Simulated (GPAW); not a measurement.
System: rocksalt SnSe, space group Fm-3m (No. 225), 2 atoms in the primitive cell; cubic a = 6.020 Å. Starting point: PBEsol, PAW data sets generated in the run's folder for this functional, no spin polarisation, no spin-orbit coupling, 3×3×3 k mesh, 500 eV cutoff, Fermi-Dirac smearing of 0.001 eV (GPAW). Many-body step: G0W0 with response cutoff 150 eV, frequency model plasmon pole and response bands 227.

In PBEsol the smallest gap over these k points is 1.99 eV, with direct gaps of 1.99 eV at (0.33, 0.33, 0.33) and 6.49 eV at Γ.

> What does G0W0 give?

Over the k points that were corrected, the smallest gap goes from 1.99 eV in PBEsol (direct at (0.33, 0.33, 0.33)) to 2.45 eV in G0W0 (direct at (0.33, 0.33, 0.33)), a change of +0.46 eV (+23 %). Counted from the valence top, the lowest empty level moves by +0.46 eV at (0.33, 0.33, 0.33) and +0.54 eV at Γ: a spread of 0.08 eV on a mean of 0.50 eV, so one scissor shift describes them only roughly. The top filled level also moves against the valence top, by −0.22 eV at Γ. The quasiparticle weight (renormalisation factor) lies between 0.76 and 0.78 for the top filled and first empty levels.

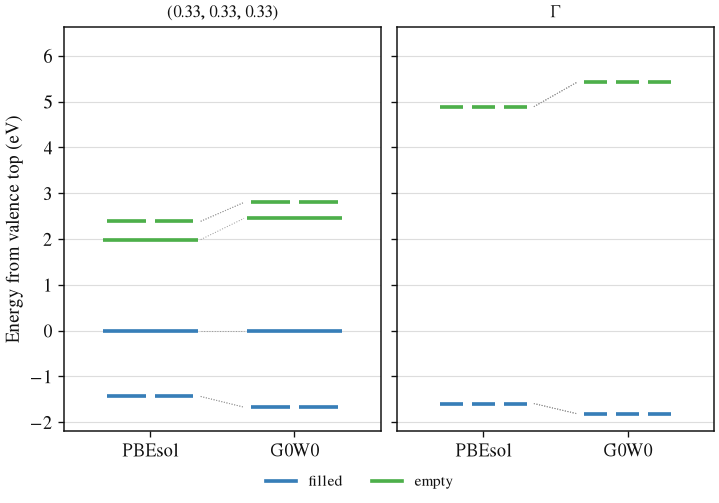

Levels at (0.33, 0.33, 0.33) and Γ in PBEsol and in G0W0, each set counted from its own valence top. Only the states that were corrected are drawn, so degenerate partners can be missing.

| k point | PBEsol direct gap (eV) | G0W0 direct gap (eV) |
| --- | --- | --- |
| (0.33, 0.33, 0.33) | 1.99 | 2.45 |
| Γ | 6.49 | 7.24 |

The k mesh is coarse (spacing up to 0.60 Å⁻¹), so the values aren't converged. The quasiparticle gap is taken among the few k points that were corrected. The long-wavelength limit can be off by a per cent or two. An odd mesh through Γ misses points on the zone boundary, where band edges often lie. Spin-orbit coupling is left out, which matters for Sn and Se. The usual form of SnSe is layered orthorhombic. Bands, cutoffs and mesh are finite, so these values aren't at the basis limit.

Run time: the GPAW run behind this (2 atoms in its input) took 11 min on one thread of Arm Neoverse V1. The host was shared with other jobs.
